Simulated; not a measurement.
# Single-point calculation of Al2O3

Al2O3 (Cm, 5 atoms in the cell), computed with DFT LDA, scalar-relativistic, plane waves, PAW, PAW set soft_1, no spin polarisation.

The structure derives from a Materials Project entry. Figures and captions count atoms from 1; the log counts them from 0 in places.

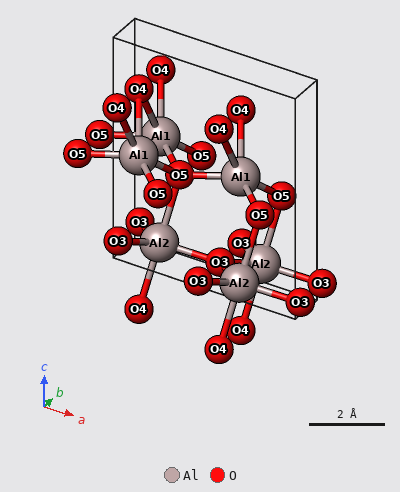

The input geometry (ball-and-stick view of the cell 2 times as large as that of the calculation, set on its symmetry axes, seen slightly off an axis; bonded neighbours outside the cell are drawn too; atoms are numbered from 1 in the order of the input). An atom can appear more than once, as a periodic image.

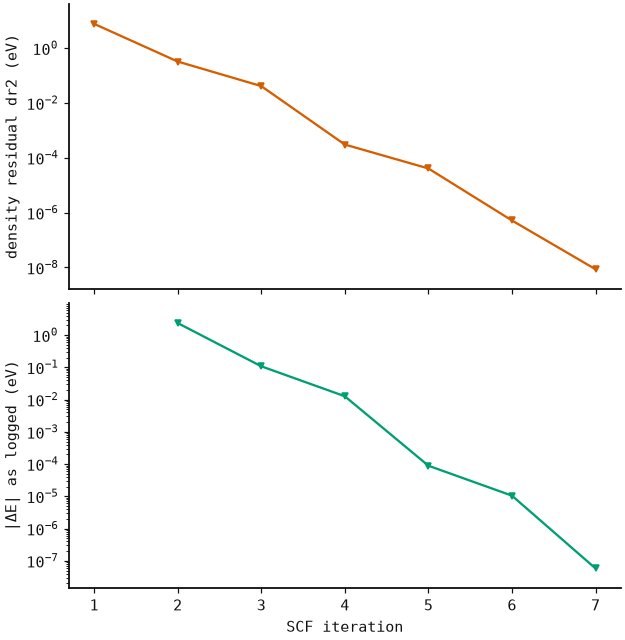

Convergence of the self-consistent field: density residual dr2 and size of the energy change against the SCF iteration. The residual falls at every step.

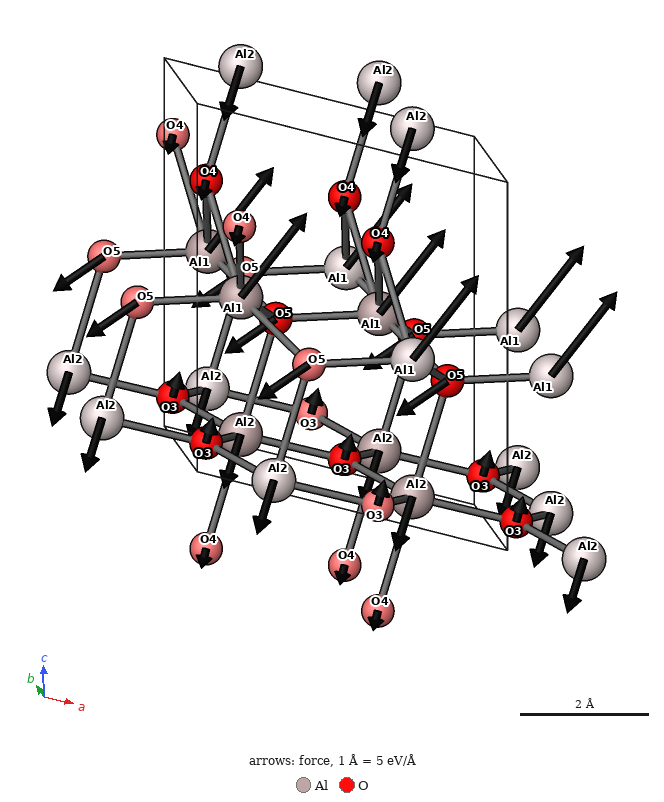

Forces on the atoms as black arrows (ball-and-stick view of the cell 2 times as large as that of the calculation, set on its symmetry axes, seen slightly off an axis; neighbours outside the cell are drawn fainter; atoms are numbered from 1 in the order of the input). The largest act on Al1 (8.49 eV/Å); O5 (4.91 eV/Å); Al2 (4.60 eV/Å). The geometry is not a stationary point of this energy.

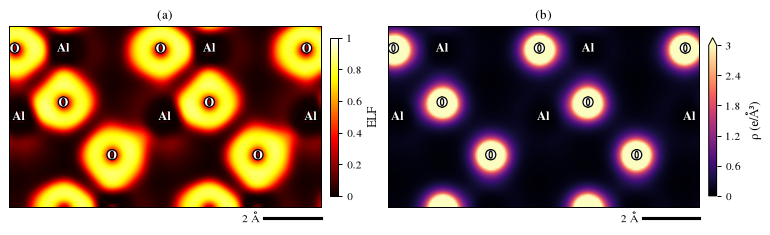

(a) ELF; (b) valence electron density on the (010) plane of the conventional cell. Atoms in the plane: Al and O. Al–O (1.66 Å): ρ at the midpoint is about 0.95 e/Å³; the ELF is about 0.85 at the midpoint. Al–O (1.73 Å): ρ at the midpoint is about 0.81 e/Å³; the ELF is about 0.80 at the midpoint. Away from the nuclei the density in this plane falls to 0.04 e/Å³ at its lowest. In a PAW calculation such maps are meaningful between the atoms, not at the nuclei.

The input that produced these results follows, with the program's output.

### Input file
```yaml
crystal:
  lattice:
    - [1.4941507754, 0.8626483524, 5.7166928801]
    - [-1.4941507754, 0.8626483524, 5.7166928801]
    - [0.0, -1.7252967048, 5.7166928801]
  atoms:
    - { symbol: Al, position: [0.776882743, 0.8594772322, 0.8594772322] }
    - { symbol: Al, position: [0.3066502201, 0.3066502201, 0.3066502201] }
    - { symbol: O, position: [0.9718648741, 0.9718648741, 0.9718648741] }
    - { symbol: O, position: [0.4178966026, 0.4178966026, 0.4178966026] }
    - { symbol: O, position: [0.1935685468, 0.1935685468, 0.1935685468] }
basis:
  ecutwfc: 420
kpoints:
  mp_grid: { grid: [9, 9, 9] }
hamiltonian:
  xc: lda
  pseudopotentials: { kind: paw, paw: { folder: soft_1 } }
scf:
  occupations: { method: gaussian, width: 0.05 }
output:
  forces: true
  stress: true
  eigenvalues: true
  write_density: true
  write_potential: true
  elf: true
  volumetric_format: npy
```

Launch command:
```bash
dft run input.yaml --threads 2 --pin off --max-ram 4096MiB --backend cpu --events-out ev --progress --plain --runs-dir out
```

### What the program printed
```
Warning: [file] the record states the generating functional pbe (its physics header spells it `PBE`), which answers neither for hamiltonian.xc's functional nor for the lda family's — results may be inconsistent (PPs are generated against a specific XC)
Warning: [file] the record states the generating functional pbe (its physics header spells it `PBE`), which answers neither for hamiltonian.xc's functional nor for the lda family's — results may be inconsistent (PPs are generated against a specific XC)
basis.fft_grid_basis auto: the FFT boxes are laid along the combinations [[1, -1, 0], [0, 1, 0], [0, -1, 1]] of the cell's own vectors, 2.988, 5.971 and 2.988 Å long. The dense box has 20×40×20 points. Along the cell's own vectors, as sized, it would have 40×40×40, 4.00 times as many. Of the 2 symmetry operations that the crystal satisfies within crystal.symmetry.tolerance (time reversal apart; of a slab, those that keep its plane) the dense box along the cell's own vectors carries 2, and the one as laid loses 1 of those. basis.fft_grid_basis: typed keeps the cell's own vectors: state it where this run's energies or levels are differenced outside the engine with another run's, or held beside a run that keeps those vectors. Those combinations have planes normal to reciprocal vector 3, as the cell's own vectors have. Each planar average written beside output.write_density, output.write_potential has a row for each plane of the box: 20. The volumetric files lie along those combinations, not along the cell's own vectors: a cube or XSF file states them, and fields.json those of NumPy files.
Engine: dft, aarch64-unknown-linux-gnu
Pseudopotentials: kind: paw
Pseudopotential: Al, paw, valence charge 3, recommended cutoff 420 eV (normal), [file]
Pseudopotential: O, paw, valence charge 6, recommended cutoff 420 eV (normal), [file]
Functional definition: SPW92
  exchange = slater_x
  correlation = pw_c
Crystal: 5 atoms, lattice volume = 44.210 Å³
Basis set: ecut = 420 eV, 817 PW (Γ), FFT grids on a1−a2, a2, −a2+a3
Bands: 17, of which v1, the nominal top of the filled ones, is band 12 counted from 1 (11 counted from 0)
Symmetry: 2 space group operations
Space group: Cm (ITA 8), of the structure as read, at distance tolerance 3.5e-5 Å
k-points: 205 of 729 (time reversal used)
Non-local potential: Al, projectors of the file, l = 0: 2, l = 1: 2, l = 2: 1
Non-local potential: O, projectors of the file, l = 0: 2, l = 1: 2, l = 2: 1
PAW form: soft (Blöchl's): semilocal exchange-correlation on the pseudo side does not see the compensation charge
PAW frozen core: Al, regenerated for the run's functional, and the local potential with it (the file was generated under x = pbe(κ = 0.804, μ = 0.2195149727645171), c = pbe(β = 0.06672455060314922))
PAW frozen core: O, regenerated for the run's functional, and the local potential with it (the file was generated under x = pbe(κ = 0.804, μ = 0.2195149727645171), c = pbe(β = 0.06672455060314922))
PAW one-centre angular grid: Al, 110 points (default); XC on 64 Gauss nodes
PAW one-centre angular grid: O, 110 points (default); XC on 64 Gauss nodes
Initial density: superposition of atomic densities (chi_scale 0.1, normalization cell, long waves kept (reshape's long-wave potential 0.14 eV rms))
Initial wavefunctions: pseudopotential atomic-orbital guess
Functional: x = slater, c = lda
SCF iter   1: F=—  HF=-2699.866867 eV  |F-HF|=—  |Δ(HF+E_count)|=         —  Δρ=1.33e-1  dr2=7.69e0  ethr=3.10e-3  ⟨swp⟩=6.2  Hψ=20263  notcnv=0
preconditioner: auto → none  [insulator: Δε(μ)=4.014 eV  Ē_g=17.552 eV  σ=0.050 eV  W_gap=1.00  n_scr=10 (ndim 8)  ℏωp=27.4 eV  f_vac=0.000  D(μ)=0.00/eV (n_scr^D=0)  ε∞_Penn≈3.4]
SCF iter   2: F=—  HF=-2697.500856 eV  |F-HF|=—  |Δ(HF+E_count)|=    2.37e0  Δρ=3.39e-2  dr2=3.25e-1  ethr=3.10e-3  ⟨swp⟩=3.0  Hψ=8967  notcnv=0  defer=205
SCF iter   3: F=—  HF=-2697.393257 eV  |F-HF|=—  |Δ(HF+E_count)|=   1.08e-1  Δρ=1.25e-2  dr2=4.13e-2  ethr=1.35e-3  ⟨swp⟩=2.0  Hψ=4949  notcnv=0  defer=205
SCF iter   4: F=—  HF=-2697.380535 eV  |F-HF|=—  |Δ(HF+E_count)|=   1.27e-2  Δρ=1.01e-3  dr2=3.05e-4  ethr=1.72e-4  ⟨swp⟩=3.0  Hψ=5794  notcnv=0  defer=205
SCF iter   5: F=—  HF=-2697.380446 eV  |F-HF|=—  |Δ(HF+E_count)|=   8.91e-5  Δρ=3.61e-4  dr2=4.09e-5  ethr=1.27e-6  ⟨swp⟩=2.0  Hψ=5340  notcnv=0  defer=205
SCF iter   6: F=—  HF=-2697.380435 eV  |F-HF|=—  |Δ(HF+E_count)|=   1.05e-5  Δρ=5.76e-5  dr2=5.19e-7  ethr=1.70e-7  ⟨swp⟩=2.9  Hψ=5421  notcnv=0  defer=205
SCF iter   7: F=-2697.380435 eV  HF=-2697.380435 eV  |F-HF|=1.19e-9  |Δ(HF+E_count)|=   5.81e-8  Δρ=8.66e-6  dr2=8.64e-9  ethr=4.17e-10  ⟨swp⟩=14.1  Hψ=28192  notcnv=0
SCF 1 converged in 7 iterations: F = -2697.380435 eV  dr2 = 8.64e-9
  greatest PAW one-centre occupation: 0.862 electrons in one spin orbital (limit 2), on the O atom at site 4 (counted from 0), in its partial waves of l = 0
SCF converged after 7 iterations
Free energy (F): -2697.380435 eV
Harris-Foulkes:  -2697.380435 eV  (|F-HF|=1.19e-9)
Internal energy: -2697.380435 eV  (E = F + TS)
E sigma→0 (E₀):  -2697.380435 eV
Fermi energy:    10.400469 eV
--- Per-component energies (eV) ---
  E_band       = 12.170148
  E_kinetic    = 568.435544
  E_local      = -1027.432009  (includes V_loc(G=0)·N_el)
  E_nonlocal   = 184.816614
  E_hartree    = 384.240700
  E_xc         = -291.550504
  E_vxc        = -337.708498  (∫ρ·V_xc dr)
  E_paw        = -1348.673093  (= ΣΔE_a)
  E_vpaw       = -144.423818  (= ΣTr[D̂ρ^β])
  E_aug_tail   = 0.002452  (compensation charges beyond the density's cutoff)
  E_ewald      = -1167.622336
  E_core_change = 0.402198  (= ΣΔE_core)
  E_smearing   = -0.000000  (= −TS)
  E_closure    = -0.000000  (closes the sum)
  Σ components = -2697.380435   (vs F -2697.380435, Δ=0.00e0)
--- Forces (eV/Å), atoms counted from 1 ---
  atom   1  Al     2.73599097     1.57962513    -7.88442046
  atom   2  Al    -0.02968713    -0.01713988     4.59710563
  atom   3  O     -0.04854706    -0.02802866    -2.15940534
  atom   4  O      0.08423018     0.04863032     1.69678771
  atom   5  O     -2.74200060    -1.58309478     3.74995611
  max |Σ_I F_I| component: 2.36e-5 eV/Å
--- Stress (GPa, compression-positive) ---
       27.877744       8.449623      -6.525598
        8.449623      18.120960      -3.767556
       -6.525598      -3.767556     -17.696518
  P = ⅓ Tr σ = 9.4341 GPa (94.341 kbar)
--- Band table (eV; the first three rows and the last of 205) ---
  k-point 0: bands = ["-13.1914", "-11.4423", "-7.1071", "1.5633", "2.6795", "2.9157", "3.2406", "3.4181", "3.6675", "7.8259", "9.1138", "9.3352", "11.4656", "14.5671", "16.7717", "18.8528", "19.1512"]
  k-point 1: bands = ["-13.0647", "-11.3853", "-7.0301", "1.4073", "2.1328", "2.6491", "3.1421", "3.4207", "3.9989", "7.6782", "8.6395", "9.2346", "12.0987", "14.8987", "16.7978", "18.8493", "19.4672"]
  k-point 2: bands = ["-12.7147", "-11.2479", "-6.8376", "0.7721", "1.3219", "2.3804", "2.7648", "3.3346", "4.4236", "7.3180", "7.7999", "9.0730", "13.1705", "15.2924", "17.0324", "18.5064", "18.9091"]
  k-point 204: bands = ["-11.8023", "-11.1309", "-6.5336", "-0.5431", "0.0358", "2.1209", "2.7650", "3.3590", "4.0583", "6.7482", "7.2491", "8.6582", "13.4553", "15.3989", "17.2493", "17.8577", "19.5555"]
```

### Key numbers

| quantity | value |
| --- | --- |
| outcome | converged |
| space group (tolerance 0.01 Å) | Cm (8) |
| electrons treated | 24 |
| free energy | −2697.3804 eV |
| Fermi energy | 10.400 eV |
| gap on the k-point mesh | 2.13 eV |
| pressure | 9.43 GPa |
| largest force (length of the vector) | 8.494 eV/Å |
| hardware | 2 threads of Arm Neoverse N1, 98 GiB of memory available, shared host |
| wall time | 20 s (CPU time 39 s) |
| peak memory | 0.42 GiB |

### Notes

Warnings of the run: the PAW datasets were made with another functional.
